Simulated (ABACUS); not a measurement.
# Band-structure run of Bi

- system: Bi (2 atoms in the cell)
- method: Kohn-Sham DFT of a periodic cell, r2SCAN, SG15 ONCV 1.2 PBE, no spin polarisation (ABACUS 3.10.1)

The structure derives from an entry of the Crystallography Open Database. It belongs to a series of runs on one base structure; here: bands on the converged density.

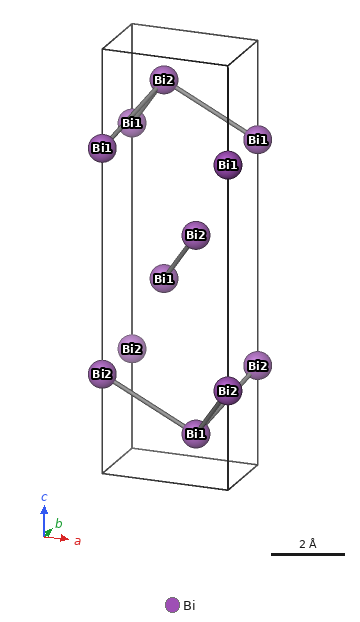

*The structure as given in the input (ball-and-stick view of the cell 3 times as large as that of the calculation, set on its symmetry axes, seen slightly off an axis; atoms are numbered from 1 in the order of the input). An atom can appear more than once, as a periodic image.*

Input file
```
INPUT_PARAMETERS
suffix              Bi
calculation         nscf
basis_type          pw
pseudo_dir          ./
symmetry            -1
dft_functional      MGGA_X_R2SCAN+MGGA_C_R2SCAN
ecutwfc             76.0
pseudo_rcut         7
nspin               1
nbands              25
ks_solver           dav
smearing_method     fd
smearing_sigma      0.00367493
scf_thr             1e-08
scf_nmax            100
mixing_type         broyden
mixing_beta         0.7
mixing_tau          1
init_chg            file
pw_diag_thr         1e-07
out_band            1
kpar                4
```

File STRU
```
ATOMIC_SPECIES
Bi 208.9804 Bi_ONCV_PBE-1.2.upf

LATTICE_CONSTANT
1.8897261246

LATTICE_VECTORS
2.2675000000 1.3091417354 3.9380000000
-2.2675000000 1.3091417354 3.9380000000
0.0000000000 -2.6182834708 3.9380000000

ATOMIC_POSITIONS
Direct

Bi
0.0
2
0.7660000000 0.7660000000 0.7660000000 1 1 1
0.2340000000 0.2340000000 0.2340000000 1 1 1
```

File KPT
```
K_POINTS
13
Line
0.00000000 0.00000000 0.00000000 10 // G
0.50000000 0.00000000 0.00000000 10 // L
0.50000000 0.24034345 -0.24034345 1 // B1
0.75965655 0.50000000 0.24034345 10 // B
0.50000000 0.50000000 0.50000000 10 // Z
0.00000000 0.00000000 0.00000000 10 // G
0.37017172 0.00000000 -0.37017172 1 // X
0.62982828 0.37017172 0.00000000 10 // Q
0.50000000 0.50000000 0.00000000 10 // F
0.62982828 0.62982828 0.24034345 10 // P1
0.50000000 0.50000000 0.50000000 1 // Z
0.50000000 0.00000000 0.00000000 10 // L
0.75965655 0.37017172 0.37017172 1 // P
```

Hardware: 4 threads of Intel Xeon (Granite Rapids), 32 GiB of memory available, shared host.

Run as:
```bash
OMP_NUM_THREADS=1 mpirun -np 4 abacus > log
```

Log
```
ABACUS v3.10.1

               Atomic-orbital Based Ab-initio Computation at UStc

 ------------------------------------------------------------------------------------

 READING GENERAL INFORMATION
                           global_out_dir = OUT.Bi/
                           global_in_card = INPUT
                               pseudo_dir = ./
                              orbital_dir =
                                    DSIZE = 4
                                    GSIZE = 1

 READING UNITCELL INFORMATION
                                    ntype = 1
                  lattice constant (Bohr) = 1.88973
              lattice constant (Angstrom) = 1

 READING ATOM TYPE 1
                               atom label = Bi
                      L=0, number of zeta = 1
                      L=1, number of zeta = 1
                      L=2, number of zeta = 1
             number of atom for this type = 2

                        TOTAL ATOM NUMBER = 2
DIRECT COORDINATES
    atom                   x                   y                   z     mag                  vx                  vy                  vz
taud_Bi1            0.7660000000        0.7660000000        0.7660000000  0.0000        0.0000000000        0.0000000000        0.0000000000
taud_Bi2            0.2340000000        0.2340000000        0.2340000000  0.0000        0.0000000000        0.0000000000        0.0000000000

                          Volume (Bohr^3) = 473.323
                             Volume (A^3) = 70.1391

 Lattice vectors: (Cartesian coordinate: in unit of a_0)
              +2.2675            +1.30914              +3.938
              -2.2675            +1.30914              +3.938
                   +0            -2.61828              +3.938
 Reciprocal vectors: (Cartesian coordinate: in unit of 2 pi/a_0)
            +0.220507            +0.12731          +0.0846453
            -0.220507            +0.12731          +0.0846453
                   +0            -0.25462          +0.0846453
 The esolver type has been set to : ksdft_pw

                PAO radial cut off (Bohr) = 7

 Read in pseudopotential file is Bi_ONCV_PBE-1.2.upf
                     pseudopotential type = NC
          exchange-correlation functional = PBE
                 nonlocal core correction = 0
                        valence electrons = 15
                                     lmax = 3
                           number of zeta = 0
                     number of projectors = 8
                           L of projector = 0
                           L of projector = 0
                           L of projector = 1
                           L of projector = 1
                           L of projector = 2
                           L of projector = 2
                           L of projector = 3
                           L of projector = 3
 XC functional updated to : MGGA_X_R2SCAN+MGGA_C_R2SCAN
          exchange-correlation functional = MGGA_X_R2SCAN+MGGA_C_R2SCAN
     initial pseudo atomic orbital number = 0

 SETUP THE ELECTRONS NUMBER
            electron number of element Bi = 15
      total electron number of element Bi = 30
            AUTOSET number of electrons:  = 30
                           occupied bands = 15
                                   NBANDS = 25
                                   NLOCAL = 18

%%%%%%%%%%%%%%%%%%%%%%%%%%%%%%%%%%%%%%%%%%%%%%%%%%%%%%%%%%%%%%%%%%%%%%%%%%%%%%%%%%%%%%%%%%%%%%%%%%%%%%%%%%
 Warning: the number of valence electrons in pseudopotential > 5 for Bi: [Xe] 4f14 5d10 6s2 6p3
 Pseudopotentials with additional electrons can yield (more) accurate outcomes, but may be less efficient.
 If you're confident that your chosen pseudopotential is appropriate, you can safely ignore this warning.
%%%%%%%%%%%%%%%%%%%%%%%%%%%%%%%%%%%%%%%%%%%%%%%%%%%%%%%%%%%%%%%%%%%%%%%%%%%%%%%%%%%%%%%%%%%%%%%%%%%%%%%%%%

 SETUP THE PLANE WAVE BASIS
 energy cutoff for charge/potential (unit:Ry) = 304
            fft grid for charge/potential = [ 50, 50, 50 ]
                        fft grid division = [ 1, 1, 1 ]
        big fft grid for charge/potential = [ 50, 50, 50 ]
                                     nbxx = 125000
                                     nrxx = 125000

 SETUP PLANE WAVES FOR CHARGE/POTENTIAL
                    number of plane waves = 42413
                         number of sticks = 1625

 PARALLEL PW FOR CHARGE/POTENTIAL
     PROC   COLUMNS(POT)             PW
        1           1625          42413
 --------------- sum -------------------
        1           1625          42413
                            number of |g| = 2982
                                  max |g| = 27.4848
                                  min |g| = 0

----------- Double Check Mixing Parameters Begin ------------
mixing_type: broyden
mixing_beta: 0.7
mixing_gg0: 1
mixing_gg0_min: 0.1
mixing_ndim: 8
----------- Double Check Mixing Parameters End ------------

 SETUP K-POINTS
                                    nspin = 1
                                   nkstot = 94
K-POINTS DIRECT COORDINATES
 KPOINTS    DIRECT_X    DIRECT_Y    DIRECT_Z  WEIGHT
       1  0.00000000  0.00000000  0.00000000  1.0000
       2  0.05000000  0.00000000  0.00000000  1.0000
       3  0.10000000  0.00000000  0.00000000  1.0000
       4  0.15000000  0.00000000  0.00000000  1.0000
       5  0.20000000  0.00000000  0.00000000  1.0000
       6  0.25000000  0.00000000  0.00000000  1.0000
       7  0.30000000  0.00000000  0.00000000  1.0000
       8  0.35000000  0.00000000  0.00000000  1.0000
       9  0.40000000  0.00000000  0.00000000  1.0000
      10  0.45000000  0.00000000  0.00000000  1.0000
      11  0.50000000  0.00000000  0.00000000  1.0000
      12  0.50000000  0.02403434 -0.02403434  1.0000
      13  0.50000000  0.04806869 -0.04806869  1.0000
      14  0.50000000  0.07210303 -0.07210303  1.0000
      15  0.50000000  0.09613738 -0.09613738  1.0000
      16  0.50000000  0.12017172 -0.12017172  1.0000
      17  0.50000000  0.14420607 -0.14420607  1.0000
      18  0.50000000  0.16824041 -0.16824041  1.0000
      19  0.50000000  0.19227476 -0.19227476  1.0000
      20  0.50000000  0.21630911 -0.21630911  1.0000
      21  0.50000000  0.24034345 -0.24034345  1.0000
      22  0.75965655  0.50000000  0.24034345  1.0000
      23  0.73369089  0.50000000  0.26630910  1.0000
      24  0.70772524  0.50000000  0.29227476  1.0000
      25  0.68175959  0.50000000  0.31824041  1.0000
      26  0.65579393  0.50000000  0.34420607  1.0000
      27  0.62982827  0.50000000  0.37017172  1.0000
      28  0.60386262  0.50000000  0.39613738  1.0000
      29  0.57789696  0.50000000  0.42210303  1.0000
      30  0.55193131  0.50000000  0.44806869  1.0000
[... 64 further k points ...]

           k-point number in this process = 24
       minimum distributed K point number = 23

[... K-POINTS CARTESIAN COORDINATES: 24 rows ...]

[... K-POINTS DIRECT COORDINATES: 24 rows ...]

 SETUP PLANE WAVES FOR WAVE FUNCTIONS
     energy cutoff for wavefunc (unit:Ry) = 76
              fft grid for wave functions = [ 50, 50, 50 ]
                    number of plane waves = 6429
                         number of sticks = 463

 PARALLEL PW FOR WAVE FUNCTIONS
     PROC   COLUMNS(POT)             PW
        1            463           6429
 --------------- sum -------------------
        1            463           6429

 SETUP NONLOCAL PSEUDOPOTENTIALS IN PLANE WAVE BASIS
 Bi non-local projectors:
 projector 1 L=0
 projector 2 L=0
 projector 3 L=1
 projector 4 L=1
 projector 5 L=2
 projector 6 L=2
 projector 7 L=3
 projector 8 L=3
      TOTAL NUMBER OF NONLOCAL PROJECTORS = 64

 Init Non-Local PseudoPotential table :
 Init Non-Local-Pseudopotential done.

                                     npwx = 5325

 -------------------------------------------
 NONSELF-CONSISTENT
 -------------------------------------------
                                 init_chg = file
 try to read charge from file
 Read in the charge density: OUT.Bi//Bi-CHARGE-DENSITY.restart
 try to read kinetic energy density from file
 Read in the kinetic energy density: OUT.Bi//Bi-TAU-DENSITY.restart

 PW ALGORITHM --------------- ION=   1  ELEC=   1--------------------------------

 k(1/94) Iter steps (avg)=12 threshold=1e-07
 k(2/94) Iter steps (avg)=12 threshold=1e-07
 k(3/94) Iter steps (avg)=13 threshold=1e-07
 k(4/94) Iter steps (avg)=13 threshold=1e-07
 k(5/94) Iter steps (avg)=14 threshold=1e-07
 k(6/94) Iter steps (avg)=16 threshold=1e-07
 k(7/94) Iter steps (avg)=18 threshold=1e-07
 k(8/94) Iter steps (avg)=18 threshold=1e-07
 k(9/94) Iter steps (avg)=21 threshold=1e-07
 k(10/94) Iter steps (avg)=27 threshold=1e-07
 k(11/94) Iter steps (avg)=28 threshold=1e-07
 k(12/94) Iter steps (avg)=27 threshold=1e-07
 k(13/94) Iter steps (avg)=25 threshold=1e-07
 k(14/94) Iter steps (avg)=21 threshold=1e-07
 k(15/94) Iter steps (avg)=23 threshold=1e-07
 k(16/94) Iter steps (avg)=23 threshold=1e-07
 k(17/94) Iter steps (avg)=21 threshold=1e-07
 k(18/94) Iter steps (avg)=22 threshold=1e-07
 k(19/94) Iter steps (avg)=22 threshold=1e-07
 k(20/94) Iter steps (avg)=22 threshold=1e-07
 k(21/94) Iter steps (avg)=23 threshold=1e-07
 k(22/94) Iter steps (avg)=22 threshold=1e-07
 k(23/94) Iter steps (avg)=20 threshold=1e-07
 k(24/94) Iter steps (avg)=21 threshold=1e-07
[... levels at 24 k points of this process ...]

 Density error is 0.00000000000
                          Error Threshold = 1.00000000000e-07
----------------------------------------------------------
     Energy           Rydberg                 eV
----------------------------------------------------------
 E_KohnSham     -270.4235302629      -3679.3008848506
 E_KS(sigma->0) -270.4233365656      -3679.2982494641
 E_Harris       -270.4235302629      -3679.3008848506
 E_band         -14.9283590732       -203.1107451856
 E_one_elec     -96.5854579720       -1314.1125723585
 E_Hartree      61.6209926408        838.3966163315
 E_xc           -30.1379157882       -410.0473805631
 E_Ewald        -205.3207617491      -2793.5322774876
 E_entropy(-TS) -0.0003873945        -0.0052707730
 E_descf        0.0000000000         0.0000000000
 E_exx          0.0000000000         0.0000000000
 E_Fermi        0.7368700987         10.0256320285
----------------------------------------------------------

 charge density convergence is achieved
 final etot is -3679.3008849 eV
 EFERMI = 10.025632028 eV

 STATE ENERGY(eV) AND OCCUPATIONS    NSPIN == 1
 1/24 kpoint (Cartesian) = 0.0000 0.0000 0.0000 (5325 pws)
       1       -12.5695      0.0212766
       2       -12.5695      0.0212766
       3       -12.3851      0.0212766
       4       -12.3851      0.0212766
       5       -12.3706      0.0212766
       6       -12.1664      0.0212766
       7       -12.1471      0.0212766
       8       -12.1471      0.0212766
       9       -12.0102      0.0212766
      10       -12.0102      0.0212766
      11       -3.78958      0.0212766
      12        1.90898      0.0212766
      13        8.50487      0.0212766
      14        8.74018      0.0212766
      15        8.74018      0.0212766
      16        12.7164    9.03260e-26
      17        13.1490    1.57846e-29
      18        13.1490    1.57846e-29
      19        16.4797    1.85760e-58
      20        16.6855    3.02890e-60
      21        16.6855    3.02890e-60
      22        16.7051    2.04725e-60
      23        17.2398    4.63954e-65
      24        18.9248    1.07223e-79
      25        18.9248    1.07223e-79

 2/24 kpoint (Cartesian) = 0.011025 0.0063655 0.0042323 (5296 pws)
       1       -12.5673      0.0212766
       2       -12.5668      0.0212766
       3       -12.3841      0.0212766
       4       -12.3834      0.0212766
       5       -12.3691      0.0212766
       6       -12.1677      0.0212766
       7       -12.1486      0.0212766
       8       -12.1481      0.0212766
       9       -12.0133      0.0212766
      10       -12.0125      0.0212766
      11       -3.76539      0.0212766
      12        1.85359      0.0212766
      13        8.51925      0.0212766
      14        8.73954      0.0212766
      15        8.74113      0.0212766
      16        12.6805    1.85459e-25
      17        13.0191    2.12200e-28
      18        13.0918    4.95939e-29
      19        16.3654    1.82691e-57
      20        16.4424    3.91162e-58
      21        16.7082    1.92355e-60
      22        16.9692    1.03905e-62
      23        17.6402    1.54391e-68
      24        19.0566    7.68515e-81
      25        19.0898    3.95766e-81

 3/24 kpoint (Cartesian) = 0.022051 0.012731 0.0084645 (5285 pws)
       1       -12.5609      0.0212766
       2       -12.5586      0.0212766
       3       -12.3812      0.0212766
       4       -12.3783      0.0212766
       5       -12.3646      0.0212766
       6       -12.1719      0.0212766
       7       -12.1529      0.0212766
       8       -12.1510      0.0212766
       9       -12.0225      0.0212766
      10       -12.0194      0.0212766
      11       -3.69302      0.0212766
      12        1.69231      0.0212766
      13        8.55417      0.0212766
      14        8.73831      0.0212766
      15        8.75100      0.0212766
      16        12.5339    3.47480e-24
      17        12.7309    6.75789e-26
      18        12.9302    1.25554e-27
      19        16.0408    1.20532e-54
      20        16.4172    6.47156e-58
      21        16.7934    3.49741e-61
      22        17.5249    1.54981e-67
      23        18.3309    1.54699e-74
      24        19.4232    5.03517e-84
      25        19.5399    4.87530e-85

 4/24 kpoint (Cartesian) = 0.033076 0.019096 0.012697 (5289 pws)
       1       -12.5504      0.0212766
       2       -12.5453      0.0212766
       3       -12.3769      0.0212766
       4       -12.3701      0.0212766
       5       -12.3571      0.0212766
       6       -12.1792      0.0212766
       7       -12.1600      0.0212766
       8       -12.1553      0.0212766
       9       -12.0373      0.0212766
      10       -12.0304      0.0212766
      11       -3.57312      0.0212766
      12        1.43836      0.0212766
      13        8.58569      0.0212766
      14        8.73832      0.0212766
      15        8.79108      0.0212766
      16        12.1768    4.39641e-21
      17        12.4880    8.70844e-24
      18        12.6911    1.49988e-25
      19        15.8580    4.66553e-53
      20        16.4915    1.46646e-58
      21        16.9688    1.04717e-62
      22        18.2720    5.02482e-74
      23        19.1347    1.61138e-81
      24        19.9655    9.81086e-89
      25        20.1933        0.00000

 5/24 kpoint (Cartesian) = 0.044101 0.025462 0.016929 (5298 pws)
       1       -12.5366      0.0212766
       2       -12.5270      0.0212766
       3       -12.3715      0.0212766
       4       -12.3590      0.0212766
       5       -12.3465      0.0212766
       6       -12.1900      0.0212766
       7       -12.1698      0.0212766
       8       -12.1605      0.0212766
       9       -12.0570      0.0212766
      10       -12.0450      0.0212766
      11       -3.40681      0.0212766
      12        1.11009      0.0212766
      13        8.59757      0.0212766
      14        8.74185      0.0212766
      15        8.87559      0.0212766
      16        11.7413    2.66473e-17
      17        12.2330    1.42876e-21
      18        12.4083    4.28442e-23
      19        15.8511    5.34911e-53
      20        16.6858    3.00812e-60
      21        17.2465    4.05934e-65
      22        19.1289    1.81274e-81
      23        20.0226    3.12827e-89
      24        20.6294        0.00000
      25        20.9880        0.00000

 6/24 kpoint (Cartesian) = 0.055127 0.031827 0.021161 (5287 pws)
       1       -12.5200      0.0212766
       2       -12.5043      0.0212766
       3       -12.3655      0.0212766
       4       -12.3456      0.0212766
       5       -12.3331      0.0212766
       6       -12.2045      0.0212766
       7       -12.1820      0.0212766
       8       -12.1663      0.0212766
       9       -12.0805      0.0212766
      10       -12.0622      0.0212766
      11       -3.19586      0.0212766
      12       0.727600      0.0212766
      13        8.60047      0.0212766
      14        8.75080      0.0212766
      15        8.99374      0.0212766
      16        11.3175    1.27862e-13
      17        11.9343    5.61533e-19
      18        12.1143    1.53567e-20
      19        16.0166    1.95608e-54
      20        17.0041    5.16988e-63
      21        17.6237    2.14700e-68
      22        20.0148    3.65704e-89
      23        20.9691        0.00000
      24        21.3706        0.00000
      25        21.8823        0.00000

[... levels at 18 further k points ...]

 --------------------------------------------
 !FINAL_ETOT_IS -3679.300884850607 eV
 --------------------------------------------

 Output bands in file: OUT.Bi/BANDS_1.dat
```

Standard output
```
ABACUS v3.10.1

               Atomic-orbital Based Ab-initio Computation at UStc

 dft_functional readin is: MGGA_X_R2SCAN+MGGA_C_R2SCAN
 dft_functional in pseudopot file is: PBE
 Please make sure this is what you need

%%%%%%%%%%%%%%%%%%%%%%%%%%%%%%%%%%%%%%%%%%%%%%%%%%%%%%%%%%%%%%%%%%%%%%%%%%%%%%%%%%%%%%%%%%%%%%%%%%%%%%%%%
 Warning: the number of valence electrons in pseudopotential > 5 for Bi: [Xe] 4f14 5d10 6s2 6p3
 Pseudopotentials with additional electrons can yield (more) accurate outcomes, but may be less efficient.
 If you're confident that your chosen pseudopotential is appropriate, you can safely ignore this warning.
%%%%%%%%%%%%%%%%%%%%%%%%%%%%%%%%%%%%%%%%%%%%%%%%%%%%%%%%%%%%%%%%%%%%%%%%%%%%%%%%%%%%%%%%%%%%%%%%%%%%%%%%%

 UNIFORM GRID DIM        : 50 * 50 * 50
 UNIFORM GRID DIM(BIG)   : 50 * 50 * 50
func,idMGGA_X_R2SCAN 497
func,idMGGA_C_R2SCAN 498
 ---------------------------------------------------------
 ---------------------------------------------------------
 SPIN    KPOINTS         PROCESSORS  THREADS
 1       94              4           4
 ---------------------------------------------------------
 Use plane wave basis
 ---------------------------------------------------------
 ELEMENT NATOM       XC
 Bi      2
 ---------------------------------------------------------
 Initial plane wave basis and FFT box
 ---------------------------------------------------------
 -------------------------------------------
 NONSELF-CONSISTENT :
 -------------------------------------------
 START CHARGE      : file
 ITER       ETOT/eV          EDIFF/eV         DRHO         DKIN     TIME/s
 DA1     -3.67930088e+03   0.00000000e+00   0.0000e+00   0.0000e+00  59.32
```

Results in brief

| quantity | value |
| --- | --- |
| outcome | converged |
| space group (tolerance 0.01 Å) | R-3m (166) |
| electrons treated | 30 |
| wall time | 60 s (CPU time 4 min) |
| peak memory | 0.72 GiB |

Notes

Spin–orbit coupling is left out, which matters for Bi.
